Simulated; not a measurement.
# The crystal structure of ZrO₂

ZrO₂, tetragonal, space group P4₂/nmc (No. 137); a = 3.601 Å and c = 5.228 Å. The picture shows the structure after relaxing cell and atoms with r²SCAN.

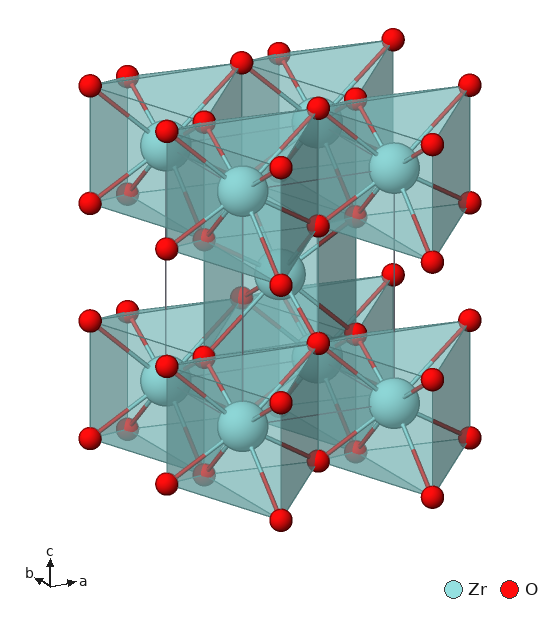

The Zr atoms sit inside the shaded polyhedra. The frame is the conventional cell. Atoms beyond the cell are drawn where they complete the neighbours of those inside.

Around each Zr lie eight O, at the corners of a distorted cube, four at 2.07 Å and four at 2.40 Å. The ZrO₈ cubes share edges with one another. Each O is bound to four Zr. Taken together, the bonds run through the whole crystal in three dimensions.

The conventional cell holds 2 formula units in 67.8 Å³, which makes a density of 6.03 g/cm³. Pure ZrO₂ takes this form only at high temperature.

Measured cost: 15 s on 4 threads of Arm Neoverse V1, shared host (cell relaxation, r2SCAN, ZrO2, 6 atoms, k-mesh 6×6×4, cutoff 500 eV).
